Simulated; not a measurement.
## Single-point calculation, with input and output: Cr2N2

System: Cr2N2.
Method: RKS PBE0-D4/def2-SVP.

The geometry comes from this level: r2SCAN-D4/def2-SVP.

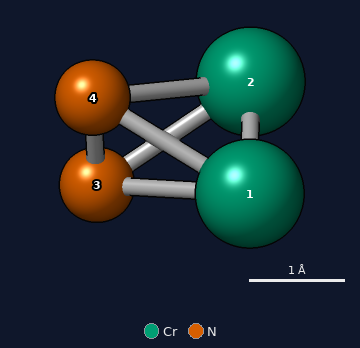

The structure as given in the input (ball-and-stick view, seen at a tilt; atoms are numbered from 1 in the order of the input). Sticks mark near contacts.

**Input**
```yaml
crystal:
  periodic: [false, false, false]
  atoms:
    - {symbol: Cr, position_ang: [0.136794, -0.143826, -1.170819]}
    - {symbol: Cr, position_ang: [1.158183, -0.152505, 0.213477]}
    - {symbol: N, position_ang: [-0.553529, 0.769026, 0.413590]}
    - {symbol: N, position_ang: [-0.741448, -0.472694, 0.543753]}
basis:
  gaussian: {orbitals: def2-SVP, initial_orbitals: start.molden}
hamiltonian: {xc: pbe0, dispersion: d4}
output: {orbitals: {seedname: orbitals}}
```

Run on 4 threads of Arm Neoverse V2, 23 GiB of memory available, shared host.

Launch command:
```bash
dft run in.yaml --threads 4 --pin off --events-out ev --progress --plain --max-ram 3916MiB
```

**Log**
```
Functional definition: PBE0
  name "PBE0"
  cite "Adamo & Barone, J. Chem. Phys. 110, 6158 (1999) doi:10.1063/1.478522"
  cite "Perdew, Burke & Ernzerhof, Phys. Rev. Lett. 77, 3865 (1996) doi:10.1103/PhysRevLett.77.3865"
  parent pbe
  parameter a = 0.25
  parameter kappa = 0.804
  parameter beta = 0.06672455060314922
  exchange = (1 - a)*pbe_x(kappa = kappa, mu = beta*pi^2/3) + a*exact_x
  correlation = pbe_c(beta = beta)
994 factors; integrals over basis functions are off by at most 1.2e-3 eV
mean field evaluation 1: about -59791.4367 eV, gradient 4.5e0 eV
mean field evaluation 2: about -59791.5219 eV, gradient 1.1e-1 eV
mean field evaluation 4: about -59791.7046 eV, gradient 3.4e-3 eV
mean field evaluation 8: about -59776.2862 eV, gradient 8.2e1 eV
mean field evaluation 16: about -59791.5182 eV, gradient 8.6e-1 eV
mean field evaluation 32: about -59791.7046 eV, gradient 4.9e-5 eV
mean field -59791.70463232 eV, -2197.3046169649 hartree, gradient 4.9e-5 eV, S^2 0.000000; 1 other end points of the search recorded, 0 dependent functions left out
reference -59791.70467215 eV, -2197.3046184286 hartree; 31, 31 occupied and 59, 59 virtual orbitals, 994 factors
Total energy: -59791.82405400 eV, -2197.3090056304 hartree
```

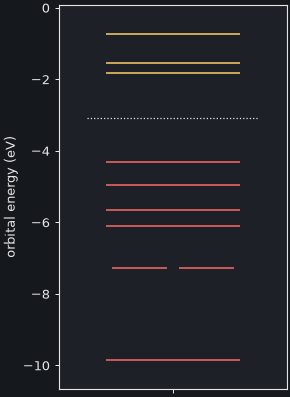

Orbital energies near the frontier; the dotted line parts filled from empty levels, and levels within 0.02 eV of each other stand side by side. Highest filled −4.32 eV, lowest empty −1.83 eV, 2.49 eV apart.

**Key numbers**

- outcome: converged
- total energy: −59791.8241 eV
- mean-field energy: −59791.7047 eV
- dispersion energy: −0.1194 eV
- SCF solution under orbital rotations: stable
- HOMO: −4.32 eV
- LUMO: −1.83 eV
- wall time: 2.1 s (CPU time 7.6 s)
- peak memory: 0.19 GiB
